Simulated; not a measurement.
## Geometry relaxation, with input and output: GaGe$_{47}$ (part 1 of 3)

GaGe$_{47}$ (defect cell, 48 atoms in the cell), computed with DFT PBE, scalar-relativistic, plane waves, PAW, spin-polarised.

The structure derives from a Materials Project entry.

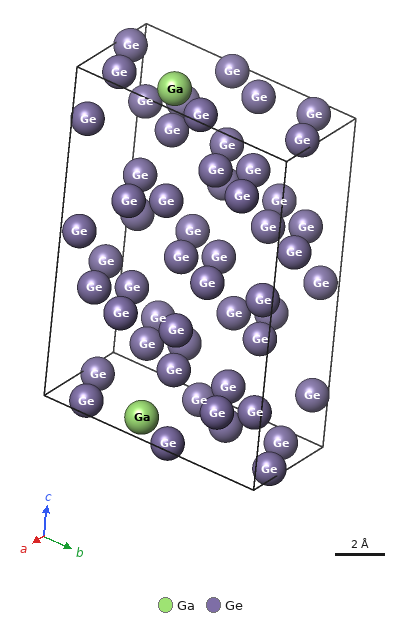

Fig. 1: The structure as given in the input (spheres-only view of the cell of the calculation, seen slightly off an axis). An atom can appear more than once, as a periodic image.

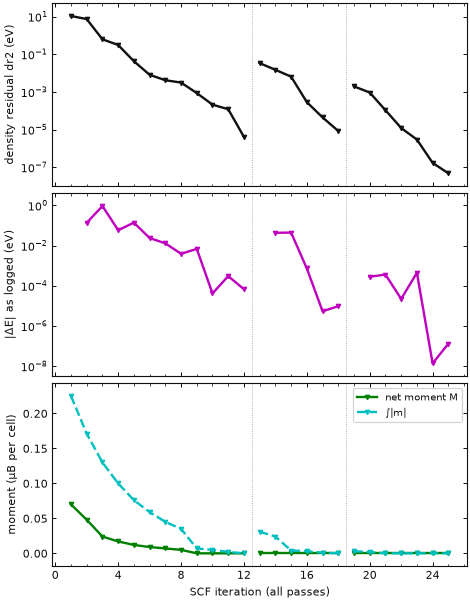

Fig. 2: Convergence of the self-consistent field: density residual dr2, size of the energy change and magnetic moment against the SCF iteration. The dotted lines part the SCF passes of the relaxation: geometry steps, rejected trials and re-solves on a re-selected basis. The passes take 12, 6 and 7 iterations. The net moment stays at 0.0 μB per cell, and ∫|m| falls to zero.

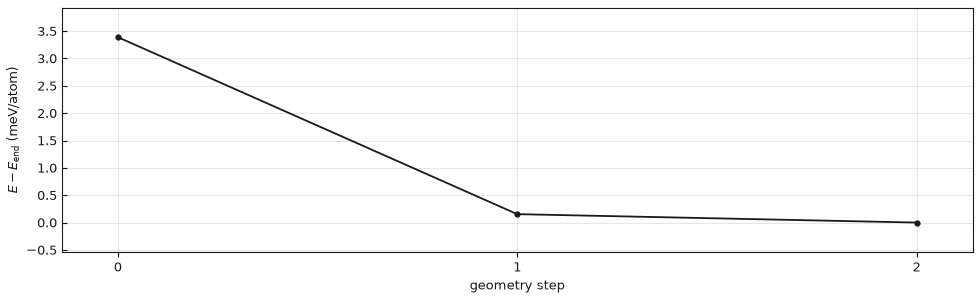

Fig. 3: Progress of the relaxation, step by step (the first geometry is step 0 here and step 1 in the log).

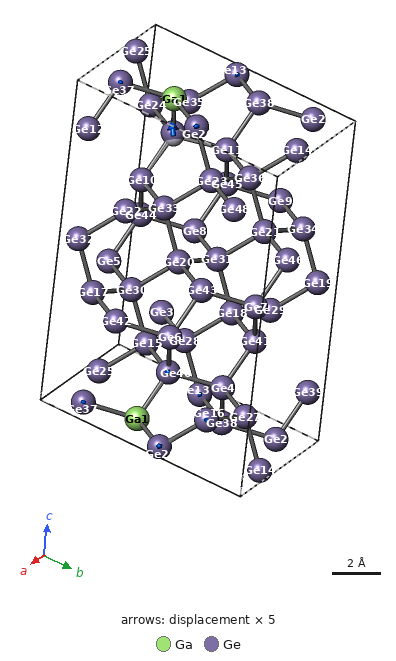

Fig. 4: Start (faint) and end (solid) with the displacements as blue arrows, magnified 5 times (ball-and-stick view of the cell of the calculation, seen slightly off an axis). The atom that moves furthest is Ge47 (0.14 Å). By element the largest moves are Ge 0.14 Å, Ga 0.01 Å. The cell doesn't change. Among the contacts that change: Ge24–Ge47 2.568 → 2.458 Å, Ge10–Ge47 2.350 → 2.446 Å, Ga1–Ge47 2.497 → 2.429 Å, Ge3–Ge37 2.492 → 2.446 Å. Among the angles that change: Ge10–Ge47–Ge11 113.7° → 107.9°, Ga1–Ge47–Ge24 105.8° → 110.9°, Ge38–Ge11–Ge47 112.0° → 108.5°. Over 2 geometry steps the energy falls by 3.4 meV per atom. Largest force component: 1.1 eV/Å at the start, 0.023 eV/Å at the end. (Atoms are counted from 1 in the order of the input.)

The input that produced these results follows, with the program's output.

Input file:
```yaml
crystal:
  lattice:
    - [-5.996379, 3.462011, 6.599378]
    - [5.996379, -3.462011, 6.599378]
    - [5.996379, 10.386033, -6.599378]
  atoms:
    - { symbol: Ga, position: [0.6993924903, 0.3661228752, -0.0002819046], spin: 0.5 }
    - { symbol: Ge, position: [0.198117, 0.864784, 0.0] }
    - { symbol: Ge, position: [0.03145, 0.198117, 0.166667] }
    - { symbol: Ge, position: [0.53145, 0.698117, 0.166667] }
    - { symbol: Ge, position: [0.364784, 0.031451, 0.333333] }
    - { symbol: Ge, position: [0.864784, 0.531451, 0.333333] }
    - { symbol: Ge, position: [0.698117, 0.864784, 0.5] }
    - { symbol: Ge, position: [0.198117, 0.364784, 0.5] }
    - { symbol: Ge, position: [0.03145, 0.698117, 0.666667] }
    - { symbol: Ge, position: [0.53145, 0.198117, 0.666667] }
    - { symbol: Ge, position: [0.364784, 0.531451, 0.833333] }
    - { symbol: Ge, position: [0.864784, 0.031451, 0.833333] }
    - { symbol: Ge, position: [0.114784, 0.448117, 0.0] }
    - { symbol: Ge, position: [0.614784, 0.948117, 0.0] }
    - { symbol: Ge, position: [0.448117, 0.28145, 0.166667] }
    - { symbol: Ge, position: [0.948117, 0.78145, 0.166667] }
    - { symbol: Ge, position: [0.781451, 0.114784, 0.333333] }
    - { symbol: Ge, position: [0.281451, 0.614784, 0.333333] }
    - { symbol: Ge, position: [0.114784, 0.948117, 0.5] }
    - { symbol: Ge, position: [0.614784, 0.448117, 0.5] }
    - { symbol: Ge, position: [0.448117, 0.78145, 0.666667] }
    - { symbol: Ge, position: [0.948117, 0.28145, 0.666667] }
    - { symbol: Ge, position: [0.781451, 0.614784, 0.833333] }
    - { symbol: Ge, position: [0.281451, 0.114784, 0.833333] }
    - { symbol: Ge, position: [0.385216, 0.051883, 0.0] }
    - { symbol: Ge, position: [0.8849192498, 0.5516586997, -0.002200229], spin: 0.5 }
    - { symbol: Ge, position: [0.718549, 0.885216, 0.166667] }
    - { symbol: Ge, position: [0.218549, 0.385216, 0.166667] }
    - { symbol: Ge, position: [0.051883, 0.71855, 0.333333] }
    - { symbol: Ge, position: [0.551883, 0.21855, 0.333333] }
    - { symbol: Ge, position: [0.385216, 0.551883, 0.5] }
    - { symbol: Ge, position: [0.885216, 0.051883, 0.5] }
    - { symbol: Ge, position: [0.718549, 0.385216, 0.666667] }
    - { symbol: Ge, position: [0.218549, 0.885216, 0.666667] }
    - { symbol: Ge, position: [0.051883, 0.21855, 0.833333] }
    - { symbol: Ge, position: [0.551883, 0.71855, 0.833333] }
    - { symbol: Ge, position: [0.7985863541, 0.1357438003, -0.0027819419], spin: 0.5 }
    - { symbol: Ge, position: [0.301883, 0.635216, 0.0] }
    - { symbol: Ge, position: [0.135216, 0.968549, 0.166667] }
    - { symbol: Ge, position: [0.6349680705, 0.4720145505, 0.1656037583], spin: 0.5 }
    - { symbol: Ge, position: [0.46855, 0.801883, 0.333333] }
    - { symbol: Ge, position: [0.96855, 0.301883, 0.333333] }
    - { symbol: Ge, position: [0.801883, 0.635216, 0.5] }
    - { symbol: Ge, position: [0.301883, 0.135216, 0.5] }
    - { symbol: Ge, position: [0.135216, 0.468549, 0.666667] }
    - { symbol: Ge, position: [0.635216, 0.968549, 0.666667] }
    - { symbol: Ge, position: [0.4723122138, 0.3055654814, 0.8260502355], spin: 0.5 }
    - { symbol: Ge, position: [0.96855, 0.801883, 0.833333] }
magnetization:
  spin_polarized: true
basis:
  ecutwfc: 420
  fft_grid_basis: typed
kpoints:
  mp_grid: { grid: [2, 2, 2] }
hamiltonian:
  xc: pbe
  pseudopotentials: { kind: paw }
scf:
  occupations: { method: gaussian, width: 0.05 }
output:
  forces: true
  stress: false
  eigenvalues: false
  bader: false
  write_density: false
  volumetric_format: npy
  populations: true
relax:
  adjacent_minimum: "off"
  max_steps: 30
  f_tol: 0.05
```

Run as:
```bash
dft run input.yaml --threads 8 --pin off --max-ram 16384MiB --backend cpu --events-out ev --progress --plain --runs-dir out
```

Log:
```
settings of this run that can trade accuracy for cost: output.eigenvalues: false. Do not mix this run's numbers with those of runs without the same settings; the input reference describes each key
Engine: dft, x86_64-unknown-linux-gnu
Pseudopotentials: kind: paw
Pseudopotential: Ga, paw, valence charge 13, recommended cutoff 420 eV (normal), Ga.paw
Pseudopotential: Ge, paw, valence charge 14, recommended cutoff 420 eV (normal), Ge.paw
Functional definition: PBE
  parameter kappa = 0.804
  parameter beta = 0.06672455060314922
  exchange = pbe_x(kappa = kappa, mu = beta*pi^2/3)
  correlation = pbe_c(beta = beta)
Crystal: 48 atoms, lattice volume = 1096.000 Å³
Basis set: ecut = 420 eV, 21365 PW (Γ), exchange–correlation on 128×128×192 points (8 copies of the dense FFT grid, shifted against one another)
Bands: 405, of which v1, the nominal top of the filled ones, is band 336 counted from 1 (335 counted from 0)
Symmetry: 1 space group operations
Space group: P1 (ITA 1), of the structure as read, at distance tolerance 1.0e-4 Å
Magnetic group: BNS 1.1 (UNI 1), of the structure as read, at distance tolerance 1.0e-4 Å
k-points: 8
Non-local potential: Ga, projectors of the file, l = 0: 2, l = 1: 2, l = 2: 3, l = 3: 1
Non-local potential: Ge, projectors of the file, l = 0: 2, l = 1: 2, l = 2: 3, l = 3: 1
PAW form: soft (Blöchl's): semilocal exchange-correlation on the pseudo side does not see the compensation charge
PAW one-centre angular grid: Ga, 590 points (default); XC on 64 Gauss nodes
PAW one-centre angular grid: Ge, 590 points (default); XC on 64 Gauss nodes
Initial density: superposition of atomic densities (chi_scale 0.1, normalization cell)
Starting moments: Σ|m| = 2.5 μB on 5 of 48 sites
Initial wavefunctions: pseudopotential atomic-orbital guess
Functional: x = pbe(κ = 0.804, μ = 0.2195149727645171), c = pbe(β = 0.06672455060314922)
iter 1 solved again at ethr=1.62e-3 eV; its pass at ethr=3.10e-3 eV (dr2=1.09e1 eV) is discarded
SCF iter   1: F=—  HF=-205646.613030 eV  |F-HF|=—  |Δ(HF+E_count)|=         —  Δρ=2.35e-2 (↑2.26e-2 ↓2.35e-2)  dr2=1.09e1  dr2_m=2.44e0  M=0.070 μB ∫|m|=0.225 μB  β_m=0.30  ethr=1.62e-3  ⟨swp⟩=1.8  Hψ=30314  notcnv=0
preconditioner: auto → Kerker (q_TF=auto, 2.514 Å⁻¹)  [metal: Δε(μ)=0.033 eV  Ē_g=22.226 eV  σ=0.050 eV  W_gap=0.35  n_scr=300 (ndim 8)  ℏωp=29.1 eV  f_vac=0.007  D(μ)=4.54/eV (n_scr^D=10)]
spin=Collinear: Kerker preconditioning applied to the charge; magnetization (m = ρ↑ − ρ↓) channel mixes plain (no charge-response kernel on spin).
SCF iter   2: F=—  HF=-205646.476362 eV  |F-HF|=—  |Δ(HF+E_count)|=   1.37e-1  Δρ=1.79e-2 (↑1.69e-2 ↓1.79e-2)  dr2=7.46e0  dr2_m=1.22e0  M=0.048 μB ∫|m|=0.171 μB  β_m=0.30  ethr=1.62e-3  ⟨swp⟩=1.0  Hψ=6480  notcnv=0
SCF iter   3: F=—  HF=-205645.532659 eV  |F-HF|=—  |Δ(HF+E_count)|=   9.44e-1  Δρ=8.68e-3 (↑7.94e-3 ↓8.68e-3)  dr2=6.30e-1  dr2_m=6.04e-1  M=0.024 μB ∫|m|=0.130 μB  β_m=0.30  ethr=1.11e-3  ⟨swp⟩=2.2  Hψ=7606  notcnv=0
SCF iter   4: F=—  HF=-205645.591672 eV  |F-HF|=—  |Δ(HF+E_count)|=   5.90e-2  Δρ=5.98e-3 (↑5.89e-3 ↓5.98e-3)  dr2=3.14e-1  dr2_m=3.00e-1  M=0.017 μB ∫|m|=0.100 μB  β_m=0.30  ethr=9.39e-5  ⟨swp⟩=3.7  Hψ=12819  notcnv=0
SCF iter   5: F=—  HF=-205645.731429 eV  |F-HF|=—  |Δ(HF+E_count)|=   1.40e-1  Δρ=4.11e-3 (↑4.11e-3 ↓3.79e-3)  dr2=4.32e-2  dr2_m=1.49e-1  M=0.012 μB ∫|m|=0.076 μB  β_m=0.30  ethr=4.68e-5  ⟨swp⟩=3.6  Hψ=12977  notcnv=0
SCF iter   6: F=—  HF=-205645.755415 eV  |F-HF|=—  |Δ(HF+E_count)|=   2.40e-2  Δρ=2.76e-3 (↑2.76e-3 ↓2.74e-3)  dr2=8.21e-3  dr2_m=7.41e-2  M=0.009 μB ∫|m|=0.059 μB  β_m=0.30  ethr=6.43e-6  ⟨swp⟩=2.0  Hψ=12770  notcnv=0  defer=17
SCF iter   7: F=—  HF=-205645.768494 eV  |F-HF|=—  |Δ(HF+E_count)|=   1.31e-2  Δρ=1.96e-3 (↑1.94e-3 ↓1.96e-3)  dr2=4.23e-3  dr2_m=3.68e-2  M=0.007 μB ∫|m|=0.045 μB  β_m=0.30  ethr=1.22e-6  ⟨swp⟩=2.0  Hψ=7959  notcnv=0  defer=18
Mixer restart at iter 7: flushing history
spin-set hold released at iteration 7 (site moments contracting): the magnetisation degrees of freedom join the quasi-Newton model from the next iteration; the mixer history was flushed
SCF iter   8: F=—  HF=-205645.772419 eV  |F-HF|=—  |Δ(HF+E_count)|=   3.93e-3  Δρ=1.38e-3 (↑1.38e-3 ↓1.37e-3)  dr2=3.17e-3  dr2_m=1.83e-2  M=0.005 μB ∫|m|=0.035 μB  β_m=0.65  ethr=6.30e-7  ⟨swp⟩=3.0  Hψ=12056  notcnv=0  defer=18
preconditioner: auto → Resta (q_TF=auto, 2.514 Å⁻¹)  ε∞=2.7  [insulator: Δε(μ)=0.093 eV  Ē_g=22.318 eV  σ=0.050 eV  W_gap=0.81  n_scr=300 (ndim 8)  ℏωp=29.1 eV  f_vac=0.065  D(μ)=2.38/eV (n_scr^D=2)  ε∞_Penn≈2.7]
spin=Collinear: Resta preconditioning applied to the charge; magnetization (m = ρ↑ − ρ↓) channel mixes plain (no charge-response kernel on spin).
SCF iter   9: F=—  HF=-205645.779313 eV  |F-HF|=—  |Δ(HF+E_count)|=   6.89e-3  Δρ=1.05e-4 (↑1.02e-4 ↓1.05e-4)  dr2=8.80e-4  dr2_m=5.10e-6  M=0.000 μB ∫|m|=0.007 μB  β_m=0.58  ethr=4.72e-7  ⟨swp⟩=2.0  Hψ=8179  notcnv=0  defer=18
SCF iter  10: F=—  HF=-205645.779355 eV  |F-HF|=—  |Δ(HF+E_count)|=   4.20e-5  Δρ=4.79e-5 (↑4.79e-5 ↓4.61e-5)  dr2=2.13e-4  dr2_m=1.87e-6  M=0.000 μB ∫|m|=0.005 μB  β_m=0.77  ethr=1.31e-7  ⟨swp⟩=2.0  Hψ=11680  notcnv=0  defer=18
SCF iter  11: F=—  HF=-205645.779660 eV  |F-HF|=—  |Δ(HF+E_count)|=   3.04e-4  Δρ=2.73e-5 (↑2.73e-5 ↓2.72e-5)  dr2=1.22e-4  dr2_m=2.67e-7  M=0.000 μB ∫|m|=0.002 μB  β_m=0.74  ethr=3.17e-8  ⟨swp⟩=2.0  Hψ=7899  notcnv=0  defer=18
SCF iter  12: F=-205645.779729 eV  HF=-205645.779728 eV  |F-HF|=1.16e-6  |Δ(HF+E_count)|=   6.79e-5  Δρ=7.64e-6 (↑7.64e-6 ↓7.48e-6)  dr2=4.13e-6  dr2_m=1.93e-9  M=-0.000 μB ∫|m|=0.000 μB  ethr=9.31e-9  ⟨swp⟩=1.0  Hψ=17875  notcnv=0
WARN: the starting moments were not kept: the SCF closed with an absolute magnetisation of 1.4e-4 μB, where they sum to 2.5 μB in size (5 sites). That is at most 0.1 of that sum. Measured as dr2_m measures the in/out step, that magnetisation stands 1.4e-10 eV from none, at or under the dr2_threshold of 6.3e-5 eV: it is no larger than a step whose dr2_m would equal this threshold. The system may hold no moment; this SCF shows only that its start led to no more than that. To try another start: raise the starting moments (crystal.atoms[].spin, magnetization.per_species, magnetization.initial_magnetization, or on a non-collinear deck that types none of these the spinor_matrix: blocks that start its atoms; where the total moment is fixed, keep their sum and leave initial_magnetization as it is; typed ones take the place of any that the run laid by itself, positive ones on a crystal's lanthanoids without a Hubbard term where scf.initial_density.shell_occupations: [] is typed) or, if the notice of its spin-set hold's release reads "site moments contracting" or "site moments show no strong build", lengthen the hold (scf.mixing.spin_hold: { on: { confirm: 4 } }). Each may lead to a state that holds a moment. A second SCF, from the converged charge density, with the starting moments and any scf.initial_density.shell_occupations laid on it anew, would have followed, and was not run: the deck does not ask for one (magnetization.retry_lost_moments is false, the default). To let it run, set magnetization.retry_lost_moments: true and run the deck again, where that key's refused combinations let it; where memory then withholds it, that run's warning says so.
SCF 1 converged in 12 iterations: F = -205645.779729 eV  dr2 = 4.13e-6
  greatest PAW one-centre occupation: 0.998 electrons in one spin orbital (limit 2), on the Ge atom at site 12 (counted from 0), in its partial waves of l = 2
```

Timing: the run behind this (48 atoms in its input) took 3.5 min of wall time on 8 threads of Intel Xeon Platinum 8175M (Skylake/Cascade Lake), with a peak memory of 12 GiB. The host was shared, so the time is rough. The program was a development build.
